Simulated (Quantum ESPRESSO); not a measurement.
# Strain and the band edges of CsI

Wanted: volume and shear deformation potentials of CsI, with elastic constants from the same runs.

Calculated with Quantum ESPRESSO 7.5; DFT PBE, scalar-relativistic, plane waves, PseudoDojo norm-conserving pseudopotentials, table sr-pbe-0.4.1-standard.

## (1) The structure

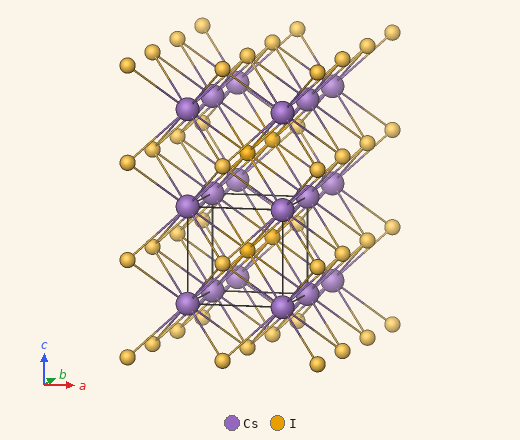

The cell as given, slightly off an axis (caesium purple, iodine orange). 1×2×2 cells are drawn. Some periodic images of atoms are drawn too.

As a file:

```cif
data_structure
_symmetry_space_group_name_H-M 'P 1'
_symmetry_Int_Tables_number 1
_cell_length_a 4.5667
_cell_length_b 4.5667
_cell_length_c 4.5667
_cell_angle_alpha 90.000
_cell_angle_beta 90.000
_cell_angle_gamma 90.000
_cell_volume 95.24
loop_
_atom_site_label
_atom_site_type_symbol
_atom_site_fract_x
_atom_site_fract_y
_atom_site_fract_z
_atom_site_occupancy
Cs1 Cs 0.00000 0.00000 0.00000 1
I2 I 0.50000 0.50000 0.50000 1
```

## (2) Ground state

The self-consistent density of the unstrained cell, on which its band runs build.

Input file scf.in:

```
 &control
    calculation='scf',
    prefix='x',
    outdir='./tmp',
    pseudo_dir='./pseudo',
    tprnfor=.true.,
    tstress=.true.,
 /
 &system
    ibrav=0,
    nat=2,
    ntyp=2,
    ecutwfc=70.0,
    occupations='fixed',
    nbnd=10,
 /
 &electrons
    conv_thr=1.0d-12,
    mixing_beta=0.7,
    electron_maxstep=100,
 /
ATOMIC_SPECIES
 Cs    132.9055  Cs.upf
 I     126.9045  I.upf
CELL_PARAMETERS angstrom
     4.566700000    0.000000000    0.000000000
     0.000000000    4.566700000    0.000000000
     0.000000000    0.000000000    4.566700000
ATOMIC_POSITIONS crystal
 Cs     0.000000000   0.000000000   0.000000000
 I      0.500000000   0.500000000   0.500000000
K_POINTS automatic
 6 6 6 0 0 0
```

On the command line:

```bash
$ OMP_NUM_THREADS=1 mpirun -n 4 pw.x -nk 4 -in scf.in > scf.out
```

The program printed:

```text
Program PWSCF v.7.5

     This program is part of the open-source Quantum ESPRESSO suite
     for quantum simulation of materials; please cite
         "P. Giannozzi et al., J. Phys.:Condens. Matter 21 395502 (2009);
         "P. Giannozzi et al., J. Phys.:Condens. Matter 29 465901 (2017);
         "P. Giannozzi et al., J. Chem. Phys. 152 154105 (2020);
     in publications or presentations arising from this work. More details at

     Message from routine setup:
[...]
Total force =     0.000000     Total SCF correction =     0.000000

     Computing stress (Cartesian axis) and pressure

          total   stress  (Ry/bohr**3)                   (kbar)     P=        7.37
   0.00005013   0.00000000   0.00000000            7.37        0.00        0.00
   0.00000000   0.00005013   0.00000000            0.00        7.37        0.00
   0.00000000   0.00000000   0.00005013            0.00        0.00        7.37

     Writing all to output data dir ./tmp/x.save/ :
     XML data file, charge density, pseudopotentials, collected wavefunctions

   JOB DONE.
[key lines of the parts left out:]
!    total energy              =     -72.85350001 Ry
convergence has been achieved in  11 iterations
```

Wall time 9.3 s (4 MPI ranks of Arm Neoverse V1, shared host); peak memory 0.09 GiB; 37 s of CPU time.

This step gave:

```yaml
free_energy: -991.2224 eV
energy_per_atom: -495.6112 eV
volume_per_atom: 47.62 Å³
pressure: 0.737 GPa
gap_on_the_ground_state_mesh: 3.884 eV
```

At this level the gap is 3.88 eV on the k-mesh of the self-consistent run, which can miss the band edges.

## (3) Effective masses

Central differences along 13 directions give the curvature at each extremum. Two step lengths are used, which the caption names.

Input file bands.in:

```
 &control
  verbosity = 'high'
    calculation='bands',
    prefix='x',
    outdir='./tmp',
    pseudo_dir='./pseudo',
 /
 &system
  nbnd = 16
    ibrav=0,
    nat=2,
    ntyp=2,
    ecutwfc=70.0,
    occupations='fixed',
 /
 &electrons
  diago_full_acc = .true.
  diago_thr_init = 1.0d-9
    conv_thr=1.0d-12,
    mixing_beta=0.7,
    electron_maxstep=100,
 /
ATOMIC_SPECIES
 Cs    132.9055  Cs.upf
 I     126.9045  I.upf
CELL_PARAMETERS angstrom
     4.566700000    0.000000000    0.000000000
     0.000000000    4.566700000    0.000000000
     0.000000000    0.000000000    4.566700000
ATOMIC_POSITIONS crystal
 Cs     0.000000000   0.000000000   0.000000000
 I      0.500000000   0.500000000   0.500000000
K_POINTS crystal
 212
   0.000000000  0.000000000  0.000000000 1
   0.005814503  0.000000000  0.000000000 1
   0.000000000  0.005814503  0.000000000 1
   0.000000000  0.000000000  0.005814503 1
   0.004111475  0.004111475  0.000000000 1
   0.004111475 -0.004111475  0.000000000 1
   0.004111475  0.000000000  0.004111475 1
   0.004111475  0.000000000 -0.004111475 1
      [... 204 more points cut here ...]
```

On the command line:

```bash
$ OMP_NUM_THREADS=1 mpirun -n 4 pw.x -nk 4 -in bands.in > bands.out
```

The program printed:

```text
[banner, memory and clock lines left out]
Program PWSCF v.7.5

     Atomic positions and unit cell read from directory:
     ./tmp/x.save/

     Message from routine setup:
     using ibrav=0 with symmetry is DISCOURAGED, use correct ibrav instead

     G-vector sticks info

     bravais-lattice index     =            0
     lattice parameter (alat)  =       8.6298  a.u.
     unit-cell volume          =     642.6937 (a.u.)^3
     number of atoms/cell      =            2
     number of atomic types    =            2
     number of electrons       =        16.00
[...]
k = 0.0058 0.0000 0.0000 (  6391 PWs)   bands (ev):

   -17.2290  -7.5035  -3.9267  -3.9266  -3.9266   3.0648   3.0655   3.0655
[...]
k = 0.0000 0.0058 0.0000 (  6391 PWs)   bands (ev):

[...]
k = 0.0000 0.0000 0.0058 (  6391 PWs)   bands (ev):

[...]
[... levels at further points cut ...]
          k = 0.0126-0.0126-0.0126 (  6379 PWs)   bands (ev):

   -17.2289  -7.5035  -3.9271  -3.9271  -3.9258   3.0584   3.0634   3.0634
     7.0478   7.3540   7.3540  10.9327  10.9327  10.9464  13.3814  13.3814

     XML data file, pseudopotentials, collected wavefunctions
```

Wall time 95 s (4 MPI ranks); peak memory 0.08 GiB; 6.3 min of CPU time.

This step gave:

| Property | Result |
| --- | --- |
| gap | 3.884 eV |
| least direct gap at the extrema | 3.970 eV |

Principal masses from central differences at 0.008 and 0.03 1/Å; none where several bands meet, where no mass tensor could be fitted or where the gap at the point is too small for a parabola; 0.04 and 0.08 1/Å away from Γ, extrapolated to zero step, since the plane-wave count jumps with k. Band extrema:

| band | point | k1 | k2 | k3 | valleys in the zone | degeneracy | E - E_VBM (eV) | direct gap there (eV) | m1 (m_e) | m2 (m_e) | m3 (m_e) | DOS mass of one valley (m_e) | conductivity mass (m_e) | non-parabolicity (1/eV) |
| --- | --- | --- | --- | --- | --- | --- | --- | --- | --- | --- | --- | --- | --- | --- |
| conduction | Γ | 0 | 0 | 0 | 1 | 1 | 3.884 | 3.97 | 0.28 | 0.28 | 0.28 | 0.28 | 0.28 | - |
| conduction | M | 0 | 0.5 | 0.5 | 3 | 1 | 4.258 | 4.258 | 0.377 | 0.512 | 0.512 | 0.462 | 0.458 | - |
| valence | M | 0 | 0.5 | 0.5 | 3 | 1 | 0 | 4.258 | 0.404 | 2.83 | 2.83 | 1.48 | 0.942 | - |
| valence | Γ | 0 | 0 | 0 | 1 | 3 | -0.0858 | 3.97 | - | - | - | - | - | - |

The refined gap is 3.884 eV, within a few meV of the value on the ground-state mesh. Spin–orbit coupling is left out, and with these heavy atoms it can move the edges and change the masses.

## (4) Ground state of the strained cell: uniform, +1 %

Uniform scaling of the cell gives the volume potentials and the stiffness against it.

The cell differs from the one that the last finished run ended in (a 4.567 → 4.612 Å, b 4.567 → 4.612 Å, c 4.567 → 4.612 Å).

Changes to scf.in since step 2:

```diff
@@ -17,3 +17,3 @@
  &electrons
-    conv_thr=1.0d-12,
+    conv_thr=1.0d-10,
     mixing_beta=0.7,
@@ -25,5 +25,5 @@
 CELL_PARAMETERS angstrom
-     4.566700000    0.000000000    0.000000000
-     0.000000000    4.566700000    0.000000000
-     0.000000000    0.000000000    4.566700000
+     4.612367000    0.000000000    0.000000000
+     0.000000000    4.612367000    0.000000000
+     0.000000000    0.000000000    4.612367000
 ATOMIC_POSITIONS crystal
@@ -32,2 +32,2 @@
 K_POINTS automatic
- 6 6 6 0 0 0
+ 4 4 4 0 0 0
```

On the command line:

```bash
$ OMP_NUM_THREADS=1 mpirun -n 4 pw.x -nk 4 -in scf.in > scf.out
```

The program printed:

```text
[banner, memory and clock lines left out]
Program PWSCF v.7.5

     Message from routine setup:
     using ibrav=0 with symmetry is DISCOURAGED, use correct ibrav instead

     G-vector sticks info

     bravais-lattice index     =            0
     lattice parameter (alat)  =       8.7161  a.u.
     unit-cell volume          =     662.1680 (a.u.)^3
     number of atoms/cell      =            2
     number of atomic types    =            2
     number of electrons       =        16.00
[...]
atom    2 type  2   force =     0.00000000    0.00000000    0.00000000

     Total force =     0.000000     Total SCF correction =     0.000000

     Computing stress (Cartesian axis) and pressure

          total   stress  (Ry/bohr**3)                   (kbar)     P=        3.77
   0.00002560   0.00000000   0.00000000            3.77        0.00        0.00
   0.00000000   0.00002560   0.00000000            0.00        3.77        0.00
   0.00000000   0.00000000   0.00002560            0.00        0.00        3.77

     XML data file, charge density, pseudopotentials, collected wavefunctions
[key lines of the parts left out:]
!    total energy              =     -72.85405444 Ry
convergence has been achieved in   9 iterations
```

Elapsed: 5.5 s, on 4 MPI ranks; peak memory 0.21 GiB; 22 s of CPU time.

A gap read on the k-mesh alone can miss the band edges.

## (5) Strained cell: uniform, +1 %

The levels at the band extrema in this cell.

Input file bands.in:

```
 &control
  verbosity = 'high'
    calculation='bands',
    prefix='x',
    outdir='./tmp',
    pseudo_dir='./pseudo',
 /
 &system
  nbnd = 14
    ibrav=0,
    nat=2,
    ntyp=2,
    ecutwfc=70.0,
    occupations='fixed',
 /
 &electrons
  diago_full_acc = .true.
  diago_thr_init = 1.0d-9
    conv_thr=1.0d-10,
    mixing_beta=0.7,
    electron_maxstep=100,
 /
ATOMIC_SPECIES
 Cs    132.9055  Cs.upf
 I     126.9045  I.upf
CELL_PARAMETERS angstrom
     4.612367000    0.000000000    0.000000000
     0.000000000    4.612367000    0.000000000
     0.000000000    0.000000000    4.612367000
ATOMIC_POSITIONS crystal
 Cs     0.000000000   0.000000000   0.000000000
 I      0.500000000   0.500000000   0.500000000
K_POINTS crystal
 7
   0.000000000  0.000000000  0.000000000 1
   0.000000000  0.500000000  0.500000000 1
   0.500000000  0.000000000  0.500000000 1
   0.500000000  0.500000000  0.000000000 1
   0.000000000  0.500000000  0.500000000 1
   0.500000000  0.000000000  0.500000000 1
   0.500000000  0.500000000  0.000000000 1
```

On the command line:

```bash
$ OMP_NUM_THREADS=1 mpirun -n 4 pw.x -nk 4 -in bands.in > bands.out
```

The program printed:

```text
[banner, memory and clock lines left out]
Program PWSCF v.7.5

     Atomic positions and unit cell read from directory:
     ./tmp/x.save/

     Message from routine setup:
     using ibrav=0 with symmetry is DISCOURAGED, use correct ibrav instead

     G-vector sticks info

     bravais-lattice index     =            0
     lattice parameter (alat)  =       8.7161  a.u.
     unit-cell volume          =     662.1680 (a.u.)^3
     number of atoms/cell      =            2
     number of atomic types    =            2
     number of electrons       =        16.00
[...]
k = 0.5000 0.0000 0.5000 (  6536 PWs)   bands (ev):

   -17.4720  -7.5408  -4.5435  -4.5435  -4.1221   2.0777   2.0777   2.9117
     7.1684   7.8304   9.0166   9.0166  12.3422  12.3675

          k = 0.5000 0.5000 0.0000 (  6536 PWs)   bands (ev):

   -17.4720  -7.5408  -4.5435  -4.5435  -4.1221   2.0777   2.0777   2.9117
     7.1684   7.8304   9.0166   9.0166  12.3289  12.3675

     [... levels at further points cut ...]
          k = 0.5000 0.5000 0.0000 (  6536 PWs)   bands (ev):

   -17.4720  -7.5408  -4.5435  -4.5435  -4.1221   2.0777   2.0777   2.9117
     7.1684   7.8304   9.0166   9.0166  12.3422  12.3675

     XML data file, pseudopotentials, collected wavefunctions
```

Run time: 5 s. Hardware: 4 MPI ranks; peak memory 0.21 GiB.

From the highest filled level of the list; bands 1 to 8 are filled. Levels at the listed points:

| k1 | k2 | k3 | band 6 (eV) | band 7 (eV) | band 8 (eV) | band 9 (eV) | band 10 (eV) | band 11 (eV) |
| --- | --- | --- | --- | --- | --- | --- | --- | --- |
| 0 | 0 | 0 | -0.0903 | -0.0903 | -0.0903 | 3.786 | 4.236 | 4.236 |
| 0 | 0.5 | 0.5 | -0.834 | -0.834 | 0 | 4.257 | 4.919 | 6.105 |
| 0.5 | 0 | 0.5 | -0.834 | -0.834 | 0 | 4.257 | 4.919 | 6.105 |
| 0.5 | 0.5 | 0 | -0.834 | -0.834 | 0 | 4.257 | 4.919 | 6.105 |
| 0 | 0.5 | 0.5 | -0.834 | -0.834 | 0 | 4.257 | 4.919 | 6.105 |
| 0.5 | 0 | 0.5 | -0.834 | -0.834 | 0 | 4.257 | 4.919 | 6.105 |
| 0.5 | 0.5 | 0 | -0.834 | -0.834 | 0 | 4.257 | 4.919 | 6.105 |

## (6) Ground state of the strained cell: uniform, -1 %

The opposite sign, so that central differences cancel the even orders.

The cell differs from the one that the last finished run ended in (a 4.612 → 4.521 Å, b 4.612 → 4.521 Å, c 4.612 → 4.521 Å).

Changes to scf.in since step 4:

```diff
@@ -25,5 +25,5 @@
 CELL_PARAMETERS angstrom
-     4.612367000    0.000000000    0.000000000
-     0.000000000    4.612367000    0.000000000
-     0.000000000    0.000000000    4.612367000
+     4.521033000    0.000000000    0.000000000
+     0.000000000    4.521033000    0.000000000
+     0.000000000    0.000000000    4.521033000
 ATOMIC_POSITIONS crystal
```

On the command line:

```bash
$ OMP_NUM_THREADS=1 mpirun -n 4 pw.x -nk 4 -in scf.in > scf.out
```

The program printed:

```text
[banner, memory and clock lines left out]
Program PWSCF v.7.5

     Message from routine setup:
     using ibrav=0 with symmetry is DISCOURAGED, use correct ibrav instead

     G-vector sticks info

     bravais-lattice index     =            0
     lattice parameter (alat)  =       8.5435  a.u.
     unit-cell volume          =     623.6051 (a.u.)^3
     number of atoms/cell      =            2
     number of atomic types    =            2
     number of electrons       =        16.00
[...]
atom    2 type  2   force =     0.00000000    0.00000000    0.00000000

     Total force =     0.000000     Total SCF correction =     0.000000

     Computing stress (Cartesian axis) and pressure

          total   stress  (Ry/bohr**3)                   (kbar)     P=       11.93
   0.00008109   0.00000000   0.00000000           11.93        0.00        0.00
   0.00000000   0.00008109   0.00000000            0.00       11.93        0.00
   0.00000000   0.00000000   0.00008109            0.00        0.00       11.93

     XML data file, charge density, pseudopotentials, collected wavefunctions
[key lines of the parts left out:]
!    total energy              =     -72.85204741 Ry
convergence has been achieved in   9 iterations
```

The job ended after 5.1 s (4 MPI ranks; peak memory 0.21 GiB).

The run ends at a pressure of 1.19 GPa.

## (7) Strained cell: uniform, -1 %

Changes to bands.in since step 5:

```diff
@@ -26,5 +26,5 @@
 CELL_PARAMETERS angstrom
-     4.612367000    0.000000000    0.000000000
-     0.000000000    4.612367000    0.000000000
-     0.000000000    0.000000000    4.612367000
+     4.521033000    0.000000000    0.000000000
+     0.000000000    4.521033000    0.000000000
+     0.000000000    0.000000000    4.521033000
 ATOMIC_POSITIONS crystal
```

On the command line:

```bash
$ OMP_NUM_THREADS=1 mpirun -n 4 pw.x -nk 4 -in bands.in > bands.out
```

The program printed:

```text
[banner, memory and clock lines left out]
Program PWSCF v.7.5

     Atomic positions and unit cell read from directory:
     ./tmp/x.save/

     Message from routine setup:
     using ibrav=0 with symmetry is DISCOURAGED, use correct ibrav instead

     G-vector sticks info

     bravais-lattice index     =            0
     lattice parameter (alat)  =       8.5435  a.u.
     unit-cell volume          =     623.6051 (a.u.)^3
     number of atoms/cell      =            2
     number of atomic types    =            2
     number of electrons       =        16.00
[...]
k = 0.5000 0.0000 0.5000 (  6152 PWs)   bands (ev):

   -16.8854  -7.1110  -4.0333  -4.0333  -3.5168   2.5319   2.5319   3.4081
     7.6594   8.3556   9.5305   9.5305  13.1398  13.2112

          k = 0.5000 0.5000 0.0000 (  6152 PWs)   bands (ev):

   -16.8854  -7.1110  -4.0333  -4.0333  -3.5168   2.5319   2.5319   3.4081
     7.6594   8.3556   9.5305   9.5305  13.1398  13.2112

     [... levels at further points cut ...]
          k = 0.5000 0.5000 0.0000 (  6152 PWs)   bands (ev):

   -16.8854  -7.1110  -4.0333  -4.0333  -3.5168   2.5319   2.5319   3.4081
     7.6594   8.3556   9.5305   9.5305  13.1398  13.2112

     XML data file, pseudopotentials, collected wavefunctions
```

Elapsed: 4.2 s, on 4 MPI ranks; peak memory 0.21 GiB.

From the highest filled level of the list; bands 1 to 8 are filled. Levels at the listed points:

| k1 | k2 | k3 | band 6 (eV) | band 7 (eV) | band 8 (eV) | band 9 (eV) | band 10 (eV) | band 11 (eV) |
| --- | --- | --- | --- | --- | --- | --- | --- | --- |
| 0 | 0 | 0 | -0.0801 | -0.0801 | -0.0801 | 3.986 | 4.147 | 4.147 |
| 0 | 0.5 | 0.5 | -0.8762 | -0.8762 | 0 | 4.251 | 4.947 | 6.122 |
| 0.5 | 0 | 0.5 | -0.8762 | -0.8762 | 0 | 4.251 | 4.947 | 6.122 |
| 0.5 | 0.5 | 0 | -0.8762 | -0.8762 | 0 | 4.251 | 4.947 | 6.122 |
| 0 | 0.5 | 0.5 | -0.8762 | -0.8762 | 0 | 4.251 | 4.947 | 6.122 |
| 0.5 | 0 | 0.5 | -0.8762 | -0.8762 | 0 | 4.251 | 4.947 | 6.122 |
| 0.5 | 0.5 | 0 | -0.8762 | -0.8762 | 0 | 4.251 | 4.947 | 6.122 |

## (8) Ground state of the strained cell: along z, +1 %

A stretch along z lowers the symmetry: it can split degenerate edges and shift valleys on the z axis against those on x and y.

The cell differs from the one that the last finished run ended in (a 4.521 → 4.567 Å, b 4.521 → 4.567 Å, c 4.521 → 4.612 Å).

Changes to scf.in since step 6:

```diff
@@ -25,5 +25,5 @@
 CELL_PARAMETERS angstrom
-     4.521033000    0.000000000    0.000000000
-     0.000000000    4.521033000    0.000000000
-     0.000000000    0.000000000    4.521033000
+     4.566700000    0.000000000    0.000000000
+     0.000000000    4.566700000    0.000000000
+     0.000000000    0.000000000    4.612367000
 ATOMIC_POSITIONS crystal
```

On the command line:

```bash
$ OMP_NUM_THREADS=1 mpirun -n 4 pw.x -nk 4 -in scf.in > scf.out
```

The program printed:

```text
[banner, memory and clock lines left out]
Program PWSCF v.7.5

     Message from routine setup:
     using ibrav=0 with symmetry is DISCOURAGED, use correct ibrav instead

     G-vector sticks info

     bravais-lattice index     =            0
     lattice parameter (alat)  =       8.6298  a.u.
     unit-cell volume          =     649.1206 (a.u.)^3
     number of atoms/cell      =            2
     number of atomic types    =            2
     number of electrons       =        16.00
[...]
atom    2 type  2   force =     0.00000000    0.00000000    0.00000000

     Total force =     0.000000     Total SCF correction =     0.000000

     Computing stress (Cartesian axis) and pressure

          total   stress  (Ry/bohr**3)                   (kbar)     P=        6.22
   0.00004636   0.00000000   0.00000000            6.82        0.00        0.00
   0.00000000   0.00004636   0.00000000            0.00        6.82        0.00
   0.00000000   0.00000000   0.00003411            0.00        0.00        5.02

     XML data file, charge density, pseudopotentials, collected wavefunctions
[key lines of the parts left out:]
!    total energy              =     -72.85358339 Ry
convergence has been achieved in   9 iterations
```

It took 7.7 s on 4 MPI ranks; peak memory 0.21 GiB; 30 s of CPU time.

The run ends at a pressure of 0.62 GPa.

[end of part 1 of 2]

[Launcher and loader lines and one remark on files are left out of these logs.]

[Logs are printed without paths, hosts, clocks, repeated set-up lines and the standing remarks that a program may print on its own settings, such as how far it seeks lower states.]

[Hosts, paths, dates, database ids (printed as entryN), source tags and the programs' standing remarks are cut or masked in the printed files.]
